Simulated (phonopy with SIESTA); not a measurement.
# Atomic motion in the optical modes of VSe₂

VSe₂, trigonal, space group P3̄m1 (No. 164). Drawn are three of the zone-centre modes. The arrows give direction and relative size of each atom's displacement. Modes computed with LDA in SIESTA and phonopy by finite displacements in a 1 × 1 × 1 supercell (15 × 15 × 8 k-points for the unit cell).

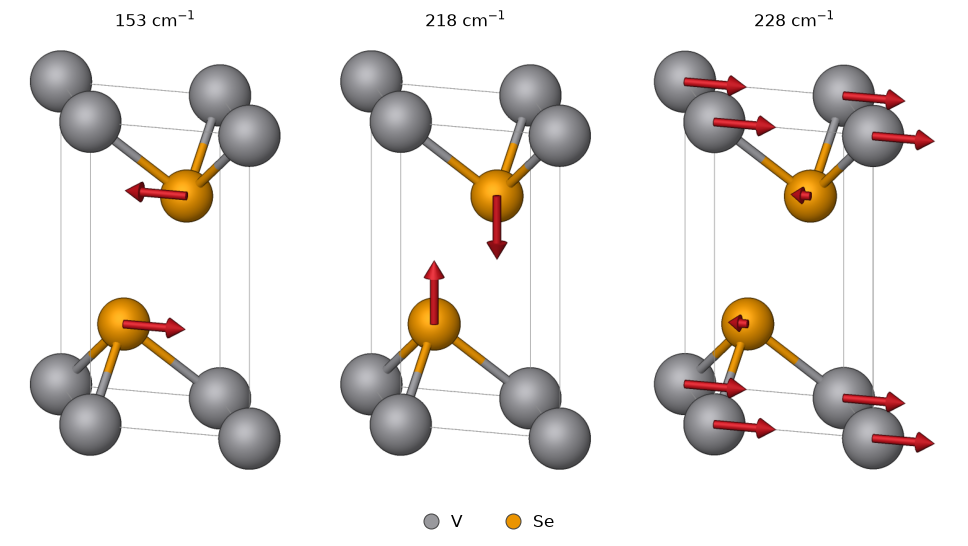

The mode at 153 cm⁻¹ is twofold, so the motion can also point elsewhere; in it only Se atoms move. The mode at 218 cm⁻¹: only Se atoms move. The mode at 228 cm⁻¹ is twofold, so the motion can also point elsewhere; in it V has 76 % of the kinetic energy.

The run is spin-polarised. Below a transition temperature real VSe₂ is distorted by a charge-density wave; this is the undistorted cell.

Measured cost: 3.8 min on 4 threads of Arm Neoverse V1, shared host (SIESTA, forces on displaced supercells, LDA, spin-polarised, VSe2, 3 atoms, k-mesh 15×15×8, basis DZP, supercell 1×1×1).
